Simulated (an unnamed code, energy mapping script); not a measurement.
# EuNiGe3: energy mapping under PBE+U (6 eV)

How strongly do the moments of EuNiGe3 couple under PBE+U (6 eV)? The plan is to run several orders and fit a Heisenberg model.

Program: the unnamed code. Level of theory: PBE with U = 6 eV on Eu f, ortho-atomic projectors; plane waves, U on orthogonalised atomic orbitals unless named otherwise, collinear spin, no spin–orbit coupling. Results are calculated unless marked as measured.

**Measured values to reproduce.**

“Antiferromagnetism in EuNiGe3” (2012, arxiv:1211.3705) reports for EuNiGe3, BaNiSn3-type tetragonal, by heat capacity (polycrystalline sintered pellet): ordering temperature (Neel temperature) 13.6 K.

### 1. The starting structure

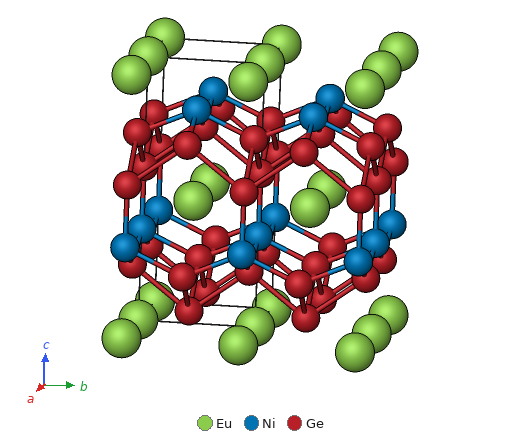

The starting structure, seen slightly off an axis (europium green, nickel blue, germanium red). 2×2×1 cells are drawn. This picture shows the conventional cell, with its axes. Some periodic images of atoms are drawn too.

Coordinates:

```cif
data_structure
_symmetry_space_group_name_H-M 'I4mm'
_symmetry_Int_Tables_number 107
_cell_length_a 4.3315
_cell_length_b 4.3315
_cell_length_c 9.8130
_cell_angle_alpha 90.000
_cell_angle_beta 90.000
_cell_angle_gamma 90.000
_cell_volume 184.11
loop_
_atom_site_label
_atom_site_type_symbol
_atom_site_symmetry_multiplicity
_atom_site_Wyckoff_symbol
_atom_site_fract_x
_atom_site_fract_y
_atom_site_fract_z
_atom_site_occupancy
Eu1 Eu 2 a 0.00000 0.00000 0.00163 1
Ni1 Ni 2 a 0.00000 0.00000 0.34594 1
Ge1 Ge 4 b 0.50000 0.00000 0.24737 1
Ge2 Ge 2 a 0.50000 0.50000 0.08318 1
```

The cell comes from a database of computed structures, and need not be the one that the compound takes in experiment.

A Hubbard U penalises fractional filling of the shell. It raises the cost of virtual hops to the neighbours, so couplings that rest on such hops usually weaken.

### 2. Which atoms carry moments

One run in the crystal's own cell, under PBE with U = 5.4 eV on Eu f and U = 5.4 eV on Ni d, ortho-atomic projectors, shows which elements keep a moment. Transition or f elements with 0.3 μB or more enter the spin model; moments induced on other atoms do not.

Contents of input.yaml:

```yaml
crystal:
  lattice:
    - [-2.16576158, 2.16576158, 4.90647987]
    - [2.16576158, -2.16576158, 4.90647987]
    - [2.16576158, 2.16576158, -4.90647987]
  atoms:
    - { symbol: Eu, position: [0.00163299, 0.00163299, 0.0], spin: 7.0 }
    - { symbol: Ni, position: [0.34593768, 0.34593768, 0.0], spin: 1.0 }
    - { symbol: Ge, position: [0.24737291, 0.74737291, 0.5] }
    - { symbol: Ge, position: [0.74737291, 0.24737291, 0.5] }
    - { symbol: Ge, position: [0.58318451, 0.58318451, 0.0] }
magnetization:
  spin_polarized: true
kpoints:
  mp_grid: { grid: [10, 10, 10] }
hamiltonian:
  xc: pbe
  hubbard:
    sites:
      - { species: Eu, l: f, u_eff: 5.4 }
      - { species: Ni, l: d, u_eff: 5.4 }
    projectors: ortho-atomic
scf:
  occupations: { method: fermi_dirac, width: 0.1 }
output:
  eigenvalues: true
```

Started as:

```bash
dft run input.yaml --threads 4 --pin off --max-ram 8192MiB --backend cpu --events-out ev --progress --plain --runs-dir out
```

Numbers of over 12 decimals in the logs are rounded to 6 here.

Output:

```text
Engine: dft, aarch64-unknown-linux-gnu
Pseudopotentials: kind: paw
Pseudopotential: Eu, paw, valence charge 17, recommended cutoff 420 eV (normal), Eu.paw
Pseudopotential: Ni, paw, valence charge 18, recommended cutoff 420 eV (normal), Ni.paw
Pseudopotential: Ge, paw, valence charge 14, recommended cutoff 420 eV (normal), Ge.paw
Functional definition: PBE
  parameter kappa = 0.804
  parameter beta = 0.066725
  exchange = pbe_x(kappa = kappa, mu = beta*pi^2/3)
  correlation = pbe_c(beta = beta)
Crystal: 5 atoms, lattice volume = 92.056 Å³
Basis set: ecut = 420 eV, 1761 PW (Γ)
Bands: 51, of which v1, the nominal top of the filled ones, is band 39 counted from 1 (38 counted from 0)
Symmetry: 8 space group operations
Space group: I4mm (ITA 107), of the structure as read, at distance tolerance 4.5e-5 Å
Magnetic group: BNS 107.227 (UNI 887), of the structure as read, at distance tolerance 4.5e-5 Å
k-points: 102 of 1000 (time reversal used)
Non-local potential: Eu, projectors of the file, l = 0: 3, l = 1: 2, l = 2: 2, l = 3: 3
Non-local potential: Ni, projectors of the file, l = 0: 3, l = 1: 2, l = 2: 3, l = 3: 1
Non-local potential: Ge, projectors of the file, l = 0: 2, l = 1: 2, l = 2: 3, l = 3: 1
PAW form: soft (Blöchl's): semilocal exchange-correlation on the pseudo side does not see the compensation charge
PAW one-centre angular grid: Eu, 590 points (default); XC on 64 Gauss nodes
PAW one-centre angular grid: Ni, 590 points (default); XC on 64 Gauss nodes
PAW one-centre angular grid: Ge, 590 points (default); XC on 64 Gauss nodes
Initial density: superposition of atomic densities (chi_scale 0.1, normalization cell)
Starting moments: Σ|m| = 8 μB on 2 of 5 sites
Initial wavefunctions: pseudopotential atomic-orbital guess
Functional: x = pbe(κ = 0.804, μ = 0.219515), c = pbe(β = 0.066725)
SCF iter   1: F=—  HF=-27490.616233 eV  |F-HF|=—  |Δ(HF+E_count)|=         —  Δρ=2.13e-1 (↑2.13e-1 ↓1.91e-1)  dr2=1.69e1  dr2_m=3.06e1  M=7.305 μB ∫|m|=7.514 μB  β_m=0.30  ethr=3.10e-3  ⟨swp⟩=6.8  Hψ=35738  notcnv=0  defer=2
preconditioner: auto → Kerker (q_TF=auto, 2.648 Å⁻¹)  [metal: Δε(μ)=0.008 eV  Ē_g=18.340 eV  σ=0.100 eV  W_gap=0.02  n_scr=32 (ndim 8)  ℏωp=31.7 eV  f_vac=0.000  D(μ)=1.39/eV (n_scr^D=10)]
spin=Collinear: Kerker preconditioning applied to the charge; magnetization (m = ρ↑ − ρ↓) channel mixes plain (no charge-response kernel on spin).
SCF iter   2: F=—  HF=-27490.338957 eV  |F-HF|=—  |Δ(HF+E_count)|=   2.77e-1  Δρ=1.46e-1 (↑1.46e-1 ↓1.17e-1)  dr2=2.12e0  dr2_m=1.43e1  M=7.280 μB ∫|m|=7.537 μB  β_m=0.30  ethr=3.10e-3  ⟨swp⟩=3.2  Hψ=23280  notcnv=0  defer=850
[...]
SCF iter  15: F=—  HF=-27491.039022 eV  |F-HF|=—  |Δ(HF+E_count)|=   2.41e-4  Δρ=1.31e-4 (↑1.31e-4 ↓8.82e-5)  dr2=1.17e-5  dr2_m=6.76e-6  M=6.949 μB ∫|m|=7.149 μB  β_m=0.80  ethr=7.47e-7  ⟨swp⟩=2.0  Hψ=15644  notcnv=0  defer=814
SCF iter  16: F=—  HF=-27491.039019 eV  |F-HF|=—  |Δ(HF+E_count)|=   3.30e-6  Δρ=1.33e-4 (↑1.07e-4 ↓1.33e-4)  dr2=3.74e-5  dr2_m=2.59e-7  M=6.949 μB ∫|m|=7.149 μB  β_m=0.90  ethr=1.51e-8  ⟨swp⟩=2.1  Hψ=17093  notcnv=0  defer=814
SCF iter  17: F=—  HF=-27491.039016 eV  |F-HF|=—  |Δ(HF+E_count)|=   2.86e-6  Δρ=1.27e-5 (↑8.78e-6 ↓1.27e-5)  dr2=2.59e-7  dr2_m=1.80e-8  M=6.948 μB ∫|m|=7.149 μB  β_m=0.72  ethr=1.51e-8  ⟨swp⟩=2.6  Hψ=16793  notcnv=0  defer=814
SCF iter  18: F=—  HF=-27491.039016 eV  |F-HF|=—  |Δ(HF+E_count)|=   2.02e-7  Δρ=9.43e-6 (↑9.43e-6 ↓7.16e-6)  dr2=1.53e-7  dr2_m=8.99e-9  M=6.948 μB ∫|m|=7.149 μB  β_m=0.86  ethr=1.30e-10  ⟨swp⟩=11.7  Hψ=44255  notcnv=0
SCF iter  19: F=-27491.039016 eV  HF=-27491.039016 eV  |F-HF|=3.08e-9  |Δ(HF+E_count)|=   1.19e-8  Δρ=1.92e-6 (↑1.92e-6 ↓1.02e-6)  dr2=3.49e-9  dr2_m=1.11e-9  M=6.948 μB ∫|m|=7.149 μB  ethr=1.30e-10  ⟨swp⟩=3.0  Hψ=22755  notcnv=0
SCF 1 converged in 19 iterations: F = -27491.039016 eV  dr2 = 3.49e-9
[...]
SCF converged after 19 iterations
Magnetization: 6.9484 μB (41.9742 up, 35.0258 down)
Absolute magnetization: 7.1497 μB (∫|ρ↑−ρ↓|, with the PAW one-centre terms)
Spin contamination: 0.1161 ħ² per cell (⟨S²⟩ above its minimum at these occupations)
Per-site moments (μB) at R_I (Å): [(6.874024, 1.305839), (-0.019446, 0.960339), (-0.014076, 0.978419), (-0.014076, 0.978419), (-0.011739, 0.960339)]
Free energy (F): -27491.039016 eV
Harris-Foulkes:  -27491.039016 eV  (|F-HF|=3.08e-9)
Internal energy: -27490.983438 eV  (E = F + TS)
E sigma→0 (E₀):  -27491.011227 eV
Entropy (-TS):   -0.055578 eV (-11.116 meV/atom)
Fermi energy:    13.137678 eV
--- Per-component energies (eV) ---
  E_band       = -597.168064
  E_kinetic    = 976.910396
  E_local      = -12618.131912  (includes V_loc(G=0)·N_el)
  E_nonlocal   = 2374.033500
  E_hartree    = 5457.956505
  E_xc         = -491.776949
  E_vxc        = -510.170945  (∫ρ·V_xc dr)
  E_hubbard    = 2.440311  (on-site DFT+U / exact-exchange correction)
  E_vhub       = -38.419545  (the Hubbard potential's part of the band-sum identity)
  E_paw        = -14084.145052  (= ΣΔE_a)
  E_vpaw       = -1697.305869  (= ΣTr[D̂ρ^β])
  E_aug_tail   = 0.001454  (compensation charges beyond the density's cutoff)
  E_ewald      = -9108.271691
  E_smearing   = -0.055578  (= −TS)
  E_closure    = 0.000000  (closes the sum)
  Σ components = -27491.039016   (vs F -27491.039016, Δ=0.00e0)
--- Band table (eV; the first three rows and the last of 204) ---
  k-point 0 ↑: bands = [... 35 lower, 11.4671, 11.6058, 11.6058, 11.6375, 11.7206, 11.7295, 13.3291, 13.8160, ... 8 higher]
  k-point 1 ↑: bands = [... 35 lower, 11.4717, 11.5999, 11.6064, 11.6665, 11.7704, 11.8162, 12.7217, 12.8365, ... 8 higher]
  k-point 2 ↑: bands = [... 35 lower, 11.5703, 11.5842, 11.6095, 11.6818, 11.7422, 11.8142, 11.9079, 13.2902, ... 8 higher]
  k-point 101 ↓: bands = [... 35 lower, 15.0052, 15.0052, 15.4292, 15.9555, 16.4204, 16.4204, 16.6565, 17.4326, ... 8 higher]
Occupation matrices written to <dir>
```

The job ended after 66 s (4 threads of Arm Neoverse V1, shared host; peak memory 1.1 GiB).

In the SCF lines HF is the Harris–Foulkes energy and dr2 the Hartree energy of the density residual, in eV; the loop may stop once dr2 is under the threshold and the program's other checks hold. Hψ counts applications of the Hamiltonian.

Spin moment in the sphere by atom:

```
atom  spin moment in the sphere (μB)
 Eu1                            6.87
 Ni2                           -0.02
 Ge3                           -0.01
 Ge4                           -0.01
 Ge5                           -0.01
```

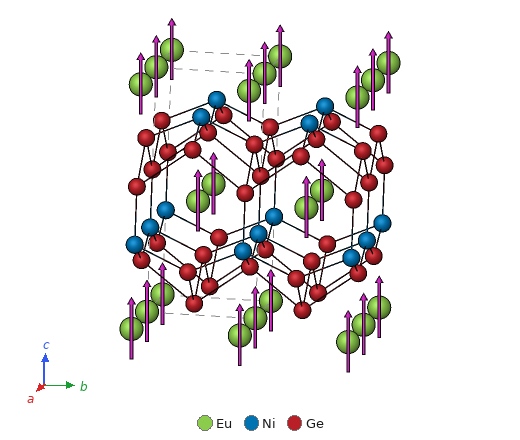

Spin moment in the sphere as arrows, the longest 6.87 μB. Up and down stand for the sign. Arrows give size and sign along the axis of quantisation, drawn up and down the page. 2×2×1 conventional cells are drawn. Some periodic images of atoms are drawn too.

The run ends ferromagnetic; Eu carries the moments.

### 3. A run to fix the orbital filling

A corrected shell can settle in several orbital fillings. One parallel run, with an occupation width a fifth wider than the orders use, therefore is to supply the occupation matrices. All orders start from them.

Contents of input.yaml:

```yaml
crystal:
  lattice:
    - [-2.16576158, 2.16576158, 4.90647987]
    - [2.16576158, -2.16576158, 4.90647987]
    - [2.16576158, 2.16576158, -4.90647987]
  atoms:
    - { symbol: Eu, position: [0.00163299, 0.00163299, 0.0], spin: 7.0 }
    - { symbol: Ni, position: [0.34593768, 0.34593768, 0.0] }
    - { symbol: Ge, position: [0.24737291, 0.74737291, 0.5] }
    - { symbol: Ge, position: [0.74737291, 0.24737291, 0.5] }
    - { symbol: Ge, position: [0.58318451, 0.58318451, 0.0] }
magnetization:
  spin_polarized: true
kpoints:
  mp_grid: { grid: [10, 10, 10] }
hamiltonian:
  xc: pbe
  hubbard:
    sites: [{ species: Eu, l: f, u_eff: 6.0 }]
    projectors: ortho-atomic
scf:
  occupations: { method: fermi_dirac, width: 0.12 }
output:
  eigenvalues: true
```

Output:

```text
[...]
Crystal: 5 atoms, lattice volume = 92.056 Å³
Basis set: ecut = 420 eV, 1761 PW (Γ)
Bands: 52, of which v1, the nominal top of the filled ones, is band 39 counted from 1 (38 counted from 0)
Symmetry: 8 space group operations
[...]
k-points: 102 of 1000 (time reversal used)
[...]
Starting moments: Σ|m| = 2 μB on 1 of 5 sites
[...]
SCF iter   1: F=—  HF=-27492.431419 eV  |F-HF|=—  |Δ(HF+E_count)|=         —  Δρ=1.32e-1 (↑1.32e-1 ↓3.99e-2)  dr2=1.08e1  dr2_m=5.63e0  M=6.654 μB ∫|m|=7.300 μB  β_m=0.30  ethr=3.10e-3  ⟨swp⟩=6.3  Hψ=36471  notcnv=0  defer=49
[...]
SCF iter   1: F=—  HF=-27493.380345 eV  |F-HF|=—  |Δ(HF+E_count)|=         —  Δρ=6.70e-4 (↑6.70e-4 ↓5.07e-4)  dr2=8.95e-4  dr2_m=6.97e-5  M=6.955 μB ∫|m|=7.164 μB  ethr=8.82e-7  ⟨swp⟩=1.6  Hψ=72097  notcnv=0
iteration 1: the SCF starts in the orbital order of the open f shells that the search before it chose, by its bands or by converging an SCF in each of two, with that order's moments; no other order was found more than 0.2 meV higher (one found slightly lower counts as degenerate)
[...]
SCF iter   2: F=—  HF=-27493.386168 eV  |F-HF|=—  |Δ(HF+E_count)|=         —  Δρ=5.03e-3 (↑5.03e-3 ↓4.67e-3)  dr2=7.35e-2  dr2_m=1.66e-4  M=6.958 μB ∫|m|=7.173 μB  β_m=0.30  ethr=8.82e-7  ⟨swp⟩=3.1  Hψ=22712  notcnv=0
[...]
SCF iter  10: F=-27493.380281 eV  HF=-27493.380281 eV  |F-HF|=3.01e-8  |Δ(HF+E_count)|=   1.45e-8  Δρ=4.24e-6 (↑4.24e-6 ↓3.88e-6)  dr2=4.85e-8  dr2_m=8.94e-11  M=6.955 μB ∫|m|=7.166 μB  ethr=9.08e-11  ⟨swp⟩=6.3  Hψ=41665  notcnv=0
SCF 1 converged in 10 iterations: F = -27493.380281 eV  dr2 = 4.85e-8
[...]
SCF converged after 21 iterations (11 of them in the search for the orbital order of the open f shells)
Magnetization: 6.9551 μB (41.9776 up, 35.0224 down)
Absolute magnetization: 7.1659 μB (∫|ρ↑−ρ↓|, with the PAW one-centre terms)
[...]
Per-site moments (μB) at R_I (Å): [(6.885044, 1.305839), (-0.029941, 0.960339), (-0.013102, 0.978419), (-0.013102, 0.978419), (-0.010946, 0.960339)]
Free energy (F): -27493.380281 eV
[...]
Internal energy: -27493.298633 eV  (E = F + TS)
E sigma→0 (E₀):  -27493.339457 eV
Entropy (-TS):   -0.081648 eV (-16.330 meV/atom)
Fermi energy:    13.243161 eV
[...]
--- Band table (eV; the first three rows and the last of 204) ---
  k-point 0 ↑: bands = [... 35 lower, 11.4758, 11.5632, 11.6313, 11.6668, 11.7628, 11.7628, 13.4829, 13.7856, ... 9 higher]
  k-point 1 ↑: bands = [... 35 lower, 11.4759, 11.5158, 11.6212, 11.6321, 11.8854, 11.9612, 12.8186, 12.8705, ... 9 higher]
  k-point 2 ↑: bands = [... 35 lower, 11.4696, 11.5219, 11.6184, 11.6312, 11.7914, 11.8566, 12.0599, 13.3983, ... 9 higher]
  k-point 101 ↓: bands = [... 35 lower, 15.0408, 15.0408, 15.4793, 16.0171, 16.4507, 16.4507, 16.6222, 17.5269, ... 9 higher]
Occupation matrices written to <dir>
```

Elapsed: 1.7 min, on 4 threads; peak memory 1.2 GiB; 6.4 min of CPU time.

Numbers from this step:

```yaml
final_state: ferromagnetic
electrons_in_the_corrected_shells: 6.935 e
largest_moment: 6.885 μB
```

(Part 1 of 3 ends here.)

[Logs and program files are shortened in this print: banners, set-up blocks, solver, clock and traceback lines can be left out without a mark of their own.]

[Logs are printed without paths, hosts, clocks, repeated set-up lines and the standing remarks that a program may print on its own settings, such as how far it seeks lower states.]

[Hosts, paths, dates, database ids (printed as entryN), source tags and the programs' standing remarks are cut or masked in the printed files.]

[Where a cell is said to come from a database of computed structures, the database is the Materials Project.]
